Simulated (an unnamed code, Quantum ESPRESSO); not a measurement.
# LiC (Immm): modes at Γ and the response to a field, part 3 of 3

Aim: the zone-centre modes of LiC (Immm).

Quantum ESPRESSO 7.5; DFT LDA, scalar-relativistic, plane waves, GBRV ultrasoft pseudopotentials.

So far. Step 5 (Linear response at Γ): The acoustic modes at Γ come out as far as 11.5 cm⁻¹ from zero, where they should vanish, a sizeable error of basis and grid; the Born charges miss their sum rule by 0.013 e, which is good. Step 6 (Zone-centre analysis): The rule also moves an optical mode by 0.4 cm⁻¹. The relaxed cell has a, b, c = 3.505, 4.741, 5.196 Å (conventional setting).

## 8. Sum rules set otherwise (asr crystal)

The rule can be imposed in more than one way; the choices should agree where the raw error is small.

dynmat.in

```
 &input
    fildyn='g.dyn',
    asr='crystal',
    fileig='dynmat.eig',
    lperm=.true.,
 /
```

Started as:

```
$ dynmat.x -in dynmat.in > dynmat.out
```

The program printed:

```text
[banner, memory and clock lines left out]
Program DYNMAT v.7.5

     Reading Dynamical Matrix from file g.dyn
     ...Force constants read
     ...epsilon and Z* read
     Acoustic Sum Rule: || Z*(ASR) - Z*(orig)|| =    1.063192E-02
     Acoustic Sum Rule: ||dyn(ASR) - dyn(orig)||=    1.941187E-04
     A direction for q was not specified:TO-LO splitting will be absent

     Polarizability (A^3 units)
     multiply by 0.543157 for Clausius-Mossotti correction
         7.331180    0.000000    0.000000
        -0.000000   10.293681   -0.000000
         0.000000    0.000000    8.376652

     IR activities are in (D/A)^2/amu units

# mode   [cm-1]    [THz]      IR
    1     -0.00   -0.0000    0.0000
    2     -0.00   -0.0000    0.0000
    3      0.00    0.0000    0.0000
    4    300.86    9.0195    0.0000
    5    330.29    9.9019    0.0000
    6    364.16   10.9172    0.0000
    7    399.95   11.9901    9.1402
    8    401.96   12.0505    8.8546
    9    436.31   13.0804    0.0000
   10    459.92   13.7880    7.7234
   11    494.02   14.8104    0.0000
   12   1927.27   57.7781    0.0000

Electronic dielectric permittivity tensor (relative, adimensional)
         3.134316    0.000000    0.000000
        -0.000000    3.996785   -0.000000
         0.000000    0.000000    3.438683

 ... with zone-center polar mode contributions
         5.957778   -0.000000    0.000000
        -0.000000    5.800948    0.000000
         0.000000    0.000000    6.146551

[end of the log left out, with the tail of the file of modes that dynmat.x writes under the same name]
```

Read from the output:

```
lowest optical zone-centre mode : 300.9 cm⁻¹
mean static dielectric constant : 5.968
```

Zone-centre frequencies as printed; negative means imaginary. Modes:

| mode | frequency (cm⁻¹) |
| --- | --- |
| 1 | 0 |
| 2 | 0 |
| 3 | 0 |
| 4 | 300.9 |
| 5 | 330.3 |
| 6 | 364.2 |
| 7 | 399.9 |
| 8 | 402 |
| 9 | 436.3 |
| 10 | 459.9 |
| 11 | 494 |
| 12 | 1927 |

Against the first rule no mode moves by more than 0.4 cm⁻¹.

## 9. The LO-TO splitting (1 0 0)

A longitudinal polar mode sets up a macroscopic field that stiffens it; the term hangs on the direction from which q goes to zero.

dynmat.in

```
 &input
    fildyn='g.dyn',
    asr='simple',
    fileig='dynmat.eig',
    q(1)=1.0,
    q(2)=0.0,
    q(3)=0.0,
 /
```

Started as:

```
$ dynmat.x -in dynmat.in > dynmat.out
```

The program printed:

```text
[banner, memory and clock lines left out]
Program DYNMAT v.7.5

     Reading Dynamical Matrix from file g.dyn
     ...Force constants read
     ...epsilon and Z* read

     Polarizability (A^3 units)
     multiply by 0.543157 for Clausius-Mossotti correction
         7.331180    0.000000    0.000000
        -0.000000   10.293681   -0.000000
         0.000000    0.000000    8.376652

     IR activities are in (D/A)^2/amu units

# mode   [cm-1]    [THz]      IR
    1     -0.00   -0.0000    0.0000
    2      0.00    0.0000    0.0000
    3      0.00    0.0000    0.0000
    4    301.00    9.0236    0.0000
    5    330.65    9.9127    0.0000
    6    364.26   10.9201    0.0000
    7    402.09   12.0544    8.8546
    8    436.69   13.0915    0.0000
    9    460.07   13.7925    7.7234
   10    494.16   14.8145    0.0000
   11    551.54   16.5347    9.1402
   12   1927.27   57.7782    0.0000

[end of the log left out, with the tail of the file of modes that dynmat.x writes under the same name]
```

This step gave:

```
highest mode moved by the LO-TO term : 551.5 cm⁻¹
```

Zone-centre frequencies as printed; negative means imaginary. Modes:

```
mode  frequency (cm⁻¹)
   1                 0
   2                 0
   3                 0
   4               301
   5             330.6
   6             364.3
   7             402.1
   8             436.7
   9             460.1
  10             494.2
  11             551.5
  12              1927
```

The field moves one mode, from 400 to 552 cm⁻¹; the others stay.

## 10. The LO-TO splitting (0 0 1)

dynmat.in

```
 &input
    fildyn='g.dyn',
    asr='simple',
    fileig='dynmat.eig',
    q(1)=0.0,
    q(2)=0.0,
    q(3)=1.0,
 /
```

Started as:

```
$ dynmat.x -in dynmat.in > dynmat.out
```

The program printed:

```text
[banner, memory and clock lines left out]
Program DYNMAT v.7.5

     Reading Dynamical Matrix from file g.dyn
     ...Force constants read
     ...epsilon and Z* read

     Polarizability (A^3 units)
     multiply by 0.543157 for Clausius-Mossotti correction
         7.331180    0.000000    0.000000
        -0.000000   10.293681   -0.000000
         0.000000    0.000000    8.376652

     IR activities are in (D/A)^2/amu units

# mode   [cm-1]    [THz]      IR
    1     -0.00   -0.0000    0.0000
    2     -0.00   -0.0000    0.0000
    3      0.00    0.0000    0.0000
    4    301.00    9.0236    0.0000
    5    330.65    9.9127    0.0000
    6    364.26   10.9201    0.0000
    7    400.13   11.9955    9.1402
    8    436.69   13.0915    0.0000
    9    460.07   13.7925    7.7234
   10    494.16   14.8145    0.0000
   11    537.51   16.1141    8.8546
   12   1927.27   57.7782    0.0000

[end of the log left out, with the tail of the file of modes that dynmat.x writes under the same name]
```

Numbers from this step:

* highest mode moved by the LO-TO term: 537.5 cm⁻¹

Zone-centre frequencies as printed; negative means imaginary. Modes:

| mode | frequency (cm⁻¹) |
| --- | --- |
| 1 | 0 |
| 2 | 0 |
| 3 | 0 |
| 4 | 301 |
| 5 | 330.6 |
| 6 | 364.3 |
| 7 | 400.1 |
| 8 | 436.7 |
| 9 | 460.1 |
| 10 | 494.2 |
| 11 | 537.5 |
| 12 | 1927 |

The field moves one mode, from 402 to 538 cm⁻¹; the others stay.

## 11. The LO-TO splitting (1 1 1)

dynmat.in

```
 &input
    fildyn='g.dyn',
    asr='simple',
    fileig='dynmat.eig',
    q(1)=1.0,
    q(2)=1.0,
    q(3)=1.0,
 /
```

Started as:

```
$ dynmat.x -in dynmat.in > dynmat.out
```

The program printed:

```text
[banners, grids, parts of the stress and lines that vanish by symmetry left out]
[banner, memory and clock lines left out]
Program DYNMAT v.7.5

     Reading Dynamical Matrix from file g.dyn
     ...Force constants read
     ...epsilon and Z* read

     Polarizability (A^3 units)
     multiply by 0.543157 for Clausius-Mossotti correction
         7.331180    0.000000    0.000000
        -0.000000   10.293681   -0.000000
         0.000000    0.000000    8.376652

     IR activities are in (D/A)^2/amu units

# mode   [cm-1]    [THz]      IR
    1     -0.00   -0.0000    0.0000
    2     -0.00   -0.0000    0.0000
[...]
11    549.10   16.4617    8.3448
   12   1927.27   57.7782    0.0000

[end of the log left out, with the tail of the file of modes that dynmat.x writes under the same name]
```

This step gave:

| Property | Result |
| --- | --- |
| highest mode moved by the LO-TO term | 549.1 cm⁻¹ |

Zone-centre frequencies as printed; negative means imaginary. Modes:

```csv
mode,frequency (cm⁻¹)
1,0
2,0
3,0
4,301
5,330.6
6,364.3
7,401.1
8,436.7
9,437.3
10,494.2
11,549.1
12,1927
```

The field moves 3 modes; the highest of them now lies at 549 cm⁻¹, where the highest that moved away lay at 460.

## 12. The same in the unnamed code

The same cell goes through another code, with its own cutoff. The potentials differ. Its k mesh is centred on Γ.

This step: DFT LDA, scalar-relativistic, plane waves, PseudoDojo norm-conserving pseudopotentials (unnamed code).

input.yaml

```yaml
crystal:
  lattice:
    - [-1.752426813, 2.370389298, 2.59779806]
    - [1.752426813, -2.370389298, 2.59779806]
    - [1.752426813, 2.370389298, -2.59779806]
  atoms:
    - { symbol: Li, position: [0.7386409556, 0.2386409556, 0.5] }
    - { symbol: Li, position: [0.2613590444, 0.7613590444, 0.5] }
    - { symbol: C, position: [0.1319045405, 0.0, 0.1319045405] }
    - { symbol: C, position: [0.8680954595, 0.0, 0.8680954595] }
kpoints:
  mp_grid: { grid: [8, 8, 8] }
hamiltonian:
  xc: lda
  pseudopotentials: { kind: nc, accuracy: standard }
scf:
  occupations: { method: fixed }
output:
  eigenvalues: true
phonons:
  method: dfpt
  dielectric: true
  rigid_motions: translations
```

Started as:

```
$ dft run input.yaml --threads 4 --pin off --max-ram 8192MiB --backend cpu --events-out ev --progress --plain --runs-dir out
```

The program printed:

```text
Engine: dft, aarch64-unknown-linux-gnu
Pseudopotentials: kind: nc
Pseudopotential: Li, nc, valence charge 3, recommended cutoff 1006.821291 eV (normal), Li.nc.paw (PseudoDojo's, or run here from an input of PseudoDojo's; its table is named by hamiltonian.pseudopotentials.accuracy)
Pseudopotential: C, nc, valence charge 4, recommended cutoff 1115.666836 eV (normal), C.nc.paw (PseudoDojo's, or run here from an input of PseudoDojo's; its table is named by hamiltonian.pseudopotentials.accuracy)
Functional definition: SPW92
  exchange = slater_x
  correlation = pw_c
Crystal: 4 atoms, lattice volume = 43.164 Å³
Basis set: ecut = 1115.666836 eV, 3659 PW (Γ), exchange–correlation on 90×90×90 points (8 copies of the dense FFT grid, shifted against one another)
Bands: 11, of which v1, the nominal top of the filled ones, is band 7 counted from 1 (6 counted from 0)
Symmetry: 8 space group operations
k-points: 260 of 512 (irreducible under 1 space group operation, time reversal used)
Non-local potential: Li, projectors of the file, l = 0: 2, l = 1: 2
Non-local potential: C, projectors of the file, l = 0: 2, l = 1: 2
Initial density: superposition of atomic densities (chi_scale 0.1, normalization cell, long waves kept (reshape's long-wave potential 0.00 eV rms))
Initial wavefunctions: pseudopotential atomic-orbital guess
Functional: x = slater, c = lda
SCF iter   1: F=—  HF=-716.816640 eV  |F-HF|=—  |Δ(HF+E_count)|=         —  Δρ=9.73e-2  dr2=3.78e0  ethr=3.10e-3  ⟨swp⟩=4.8  Hψ=16705  notcnv=0  defer=515
preconditioner: auto → none  [insulator: Δε(μ)=4.147 eV  Ē_g=12.128 eV  n_scr=12 (ndim 8)  ℏωp=17.9 eV  f_vac=0.000  ε∞_Penn≈3.2]
SCF iter   2: F=—  HF=-715.432928 eV  |F-HF|=—  |Δ(HF+E_count)|=    1.38e0  Δρ=3.18e-2  dr2=2.23e-1  ethr=3.10e-3  ⟨swp⟩=3.0  Hψ=7440  notcnv=0  defer=492
SCF iter   3: F=—  HF=-715.357789 eV  |F-HF|=—  |Δ(HF+E_count)|=   7.51e-2  Δρ=1.34e-2  dr2=3.59e-2  ethr=1.59e-3  ⟨swp⟩=3.2  Hψ=4470  notcnv=0  defer=514
SCF iter   4: F=—  HF=-715.346433 eV  |F-HF|=—  |Δ(HF+E_count)|=   1.14e-2  Δρ=1.14e-3  dr2=2.25e-4  ethr=2.56e-4  ⟨swp⟩=2.0  Hψ=4689  notcnv=0  defer=519
SCF iter   5: F=—  HF=-715.346393 eV  |F-HF|=—  |Δ(HF+E_count)|=   3.92e-5  Δρ=1.92e-4  dr2=1.72e-5  ethr=1.61e-6  ⟨swp⟩=2.7  Hψ=5713  notcnv=0  defer=519
SCF iter   6: F=—  HF=-715.346387 eV  |F-HF|=—  |Δ(HF+E_count)|=   6.63e-6  Δρ=1.54e-5  dr2=7.67e-8  ethr=1.23e-7  ⟨swp⟩=2.2  Hψ=3955  notcnv=0  defer=378
SCF iter   7: F=—  HF=-715.346388 eV  |F-HF|=—  |Δ(HF+E_count)|=   1.24e-6  Δρ=2.87e-6  dr2=1.74e-9  ethr=5.48e-10  ⟨swp⟩=2.8  Hψ=5266  notcnv=0  defer=95
SCF iter   8: F=—  HF=-715.346388 eV  |F-HF|=—  |Δ(HF+E_count)|=  4.85e-10  Δρ=9.27e-7  dr2=1.29e-10  ethr=1.00e-12  ⟨swp⟩=10.2  Hψ=21125  notcnv=0
SCF iter   9: F=-715.346388 eV  HF=-715.346388 eV  |F-HF|=5.57e-12  |Δ(HF+E_count)|=  5.00e-11  Δρ=2.34e-7  dr2=9.23e-12  ethr=1.00e-12  ⟨swp⟩=6.9  Hψ=12631  notcnv=0
SCF 1 converged in 9 iterations: F = -715.346388 eV  dr2 = 9.23e-12
NSCF: frozen V_eff on 4 k-points
DFPT response loops at Γ: preconditioner auto → none (the input reference at scf.mixing.eps_inf says where Resta's filter doesn't serve); β = 0.50; Broyden in place of MSR1
SCF converged after 9 iterations
Free energy (F): -715.346388 eV
Harris-Foulkes:  -715.346388 eV  (|F-HF|=5.57e-12)
Internal energy: -715.346388 eV  (E = F + TS)
E sigma→0 (E₀):  -715.346388 eV
Fermi energy:    1.267090 eV
--- Per-component energies (eV) ---
  E_band       = -187.844467
  E_kinetic    = 501.047420
  E_local      = -520.384414  (includes V_loc(G=0)·N_el)
  E_nonlocal   = -257.534859
  E_hartree    = 164.369422
  E_xc         = -201.549897
  E_vxc        = -239.711473  (∫ρ·V_xc dr)
  E_ewald      = -401.294059
  E_smearing   = -0.000000  (= −TS)
  E_closure    = 0.000000  (closes the sum)
  Σ components = -715.346388   (vs F -715.346388, Δ=0.00e0)
--- Band table (eV; the first three rows and the last of 260) ---
  k-point 0: bands = [... 3 lower, -0.7206, -0.6853, 0.8871, 1.0134, 4.3166, 7.7819, 9.3568, 11.3439]
  k-point 1: bands = [... 3 lower, -1.3131, -0.1047, 0.6470, 0.7913, 4.6978, 7.2126, 9.6710, 11.0009]
  k-point 2: bands = [... 3 lower, -1.7476, -0.1885, 0.1819, 0.7848, 5.5557, 5.9732, 10.2187, 11.3187]
  k-point 259: bands = [... 3 lower, -2.8241, -1.0146, 0.0345, 0.3251, 8.5564, 9.1389, 9.1442, 11.1256]
--- Phonons (Γ-DFPT): 6 representative perturbations + reference, on 260 of 512 k-points (Σ response iterations 21) ---
  k mesh reduced under 1 symmetry operation, with k and −k counted as one. Each operation leaves every solved perturbation unchanged. A smaller set is not considered because the run solves the response to a homogeneous field
  ASR residual: 2.507e-4 → 0.000e0 eV/Å²; symmetrization residual: 1.029e-6 eV/Å²
  ASR residual per site (eV/Å²): 6.08e-5 6.08e-5 2.51e-4 2.51e-4
  Γ frequencies (cm⁻¹): 0.00 0.00 0.00 299.63 330.23 362.73 399.58 401.82 436.58 459.96 493.98 1910.31
  ε∞ (high-frequency dielectric tensor):
        3.132377     0.000000     0.000000
        0.000000     3.990607     0.000000
        0.000000     0.000000     3.437684
  ε⁰ (static dielectric tensor: ions relaxed, cell fixed):
        5.975945    -0.000000    -0.000000
       -0.000000     5.807819     0.000000
       -0.000000     0.000000     6.163166
  ε⁰ − ε∞ (ionic part):
        2.843569    -0.000000    -0.000000
       -0.000000     1.817212     0.000000
       -0.000000     0.000000     2.725481
  softest optical mode at Γ: 299.63 cm⁻¹; the repairs (sum rule, projections) moved no ω² at Γ by more than (2.48 cm⁻¹)²
  Born effective charges Z* (e; rows j = field, columns β = displacement):
    site 0:
         0.93590    0.00000    0.00000
         0.00000    0.86121    0.00000
         0.00000    0.00000    0.92138
    site 1:
         0.93590    0.00000    0.00000
         0.00000    0.86121    0.00000
         0.00000    0.00000    0.92138
    site 2:
        -0.93590    0.00000    0.00000
         0.00000   -0.86121    0.00000
         0.00000    0.00000   -0.92138
    site 3:
        -0.93590    0.00000    0.00000
         0.00000   -0.86121    0.00000
         0.00000    0.00000   -0.92138
  Z* charge neutrality: 2.968e-5 e pre-enforcement
  k-mesh period / interband length: 31.4 Å / 1.39 Å = 22.59 at k = (0.0000, 0.0000, 0.0000), direct gap 3.303 eV — 14 or more, which is no proof of convergence
  optical modes at Γ without the LO–TO term, one row a degenerate level:
      ω (cm⁻¹)  modes    IR ((D/Å)²/amu)
        299.63      1             0.0000
        330.23      1             0.0000
        362.73      1             0.0000
        399.58      1             9.1885
        401.82      1             8.9056
        436.58      1             0.0000
        459.96      1             7.7805
        493.98      1             0.0000
       1910.31      1             0.0000
  optical modes at Γ + LO–TO along q̂ = [1.0000, 0.0000, 0.0000]:
      ω (cm⁻¹)  modes    IR ((D/Å)²/amu)
        299.63      1             0.0000
        330.23      1             0.0000
        362.73      1             0.0000
        401.82      1             8.9056
        436.58      1             0.0000
        459.96      1             7.7805
        493.98      1             0.0000
        551.92      1             9.1885
       1910.31      1             0.0000
  optical modes at Γ + LO–TO along q̂ = [0.0000, 1.0000, 0.0000]:
      ω (cm⁻¹)  modes    IR ((D/Å)²/amu)
        299.63      1             0.0000
[...]
493.98      1             0.0000
        554.89      1             7.7805
       1910.31      1             0.0000
  optical modes at Γ + LO–TO along q̂ = [0.0000, 0.0000, 1.0000]:
      ω (cm⁻¹)  modes    IR ((D/Å)²/amu)
        299.63      1             0.0000
        330.23      1             0.0000
        362.73      1             0.0000
        399.58      1             9.1885
        436.58      1             0.0000
        459.96      1             7.7805
        493.98      1             0.0000
        538.02      1             8.9056
       1910.31      1             0.0000
```

Wall time 88 s (4 threads); peak memory 1.7 GiB.

This step gave:

| Property | Result |
| --- | --- |
| gap on the k-mesh | 3.049 eV |
| sum-rule residual before enforcement | 2.51e-4 eV/Å² |
| miss of the charge sum rule | 2.97e-5 e |
| highest optical zone-centre mode (no LO-TO term) | 1910 cm⁻¹ |
| lowest optical zone-centre mode | 299.6 cm⁻¹ |
| mean high-frequency dielectric constant | 3.520 |
| largest Born charge in size (third of the trace) | 0.9062 e |
| mean static dielectric constant | 5.982 |
| highest mode moved by the LO-TO term | 554.9 cm⁻¹ |

Transverse modes. Infrared lines, with heights relative to the strongest:

```csv
position (cm⁻¹),label,"IR intensity ((D/Å)²/amu), degenerate modes summed, relative"
300,B3g,0.0
330,B2g,0.0
363,B1g,0.0
400,B3u,100
402,B1u,97
437,B3g,0.0
460,B2u,85
494,Ag,0.0
1910,Ag,0.0
```

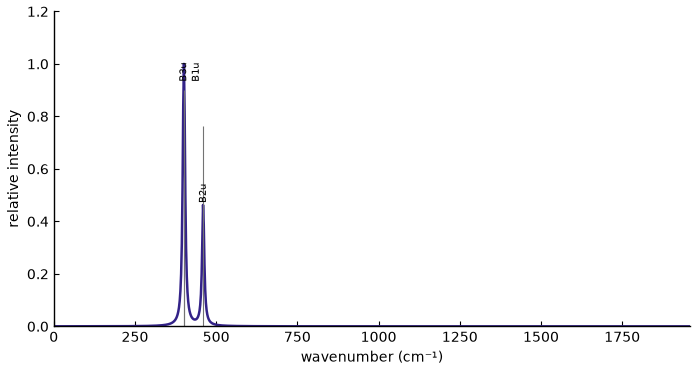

The infrared spectrum, broadened with Lorentzians of width 8 cm⁻¹; bars mark the lines.

## 13. The two compared: QE GBRV and the unnamed code, PseudoDojo

Worked out from the results:

```
root-mean-square difference : 5.7 cm⁻¹
largest difference          : 16.96 cm⁻¹
```

Frequencies side by side, by row:

```csv
q (reciprocal lattice),mode,QE GBRV (cm⁻¹),"unnamed code, PseudoDojo (cm⁻¹)"
0 0 0,1,0,0
0 0 0,2,0,0
0 0 0,3,0,0
0 0 0,4,301,299.6
0 0 0,5,330.6,330.2
0 0 0,6,364.3,362.7
0 0 0,7,400.1,399.6
0 0 0,8,402.1,401.8
0 0 0,9,436.7,436.6
0 0 0,10,460.1,460
0 0 0,11,494.2,494
0 0 0,12,1927,1910
```

The two runs side by side. Further quantities:

| quantity | QE GBRV | unnamed code, PseudoDojo |
| --- | --- | --- |
| mean ε∞ | 3.523 | 3.52 |
| largest Born charge in size (e; the first before, the second after the charge sum rule) | 0.906 | 0.906 |

At the zone centre the largest difference (acoustic modes at Γ apart) is 0.9 % of the highest mode.

## 14. Results

| Property | Result |
| --- | --- |
| space group after relaxation | Immm |
| volume per atom | 10.8 Å³ |
| gap on the k-mesh | 3.06 eV |
| highest optical zone-centre mode (no LO-TO term) | 1927 cm⁻¹ |
| lowest optical zone-centre mode | 301 cm⁻¹ |
| highest mode moved by the LO-TO term | 551.5 cm⁻¹ |
| mean high-frequency dielectric constant | 3.52 |
| largest Born charge in size (third of the trace) | 0.906 e |
| mean static dielectric constant | 5.97 |
| imaginary optical modes at the zone centre (no q mesh in this session) | none |
| largest difference from the unnamed code, PseudoDojo | 17.0 cm⁻¹ |

What this shows: At the LDA level the optical modes of LiC (Immm) at the zone centre (no LO-TO term) run from 301 to 1927 cm⁻¹. Along the directions run, the highest mode that the macroscopic field moves lies at 552 cm⁻¹. Lattice motion raises the mean dielectric constant from 3.523 to 5.967. Of the 9 optical modes, 6 are Raman active alone and 3 are infrared active alone; inversion symmetry keeps the two sets apart. QE GBRV and the unnamed code, PseudoDojo differ by 5.7 cm⁻¹ in the root mean square and by 17.0 cm⁻¹ at most, 0.9 % of the highest mode compared (acoustic modes at Γ left out); the two use different potentials, and the cell was not relaxed for the second set. These are harmonic frequencies at zero temperature: anharmonic shifts and linewidths and thermal expansion are left out. The LDA runs differ in the fit of the correlation energy, Perdew-Zunger in some and Perdew-Wang in others.

[Host names and launcher messages were left out of these logs when they were recorded.]

[Logs are printed without paths, hosts, clocks, repeated set-up lines and the standing remarks that a program may print on its own settings, such as how far it seeks lower states.]

[Hosts, paths, dates, database ids (printed as entryN), source tags and the programs' standing remarks are cut or masked in the printed files.]
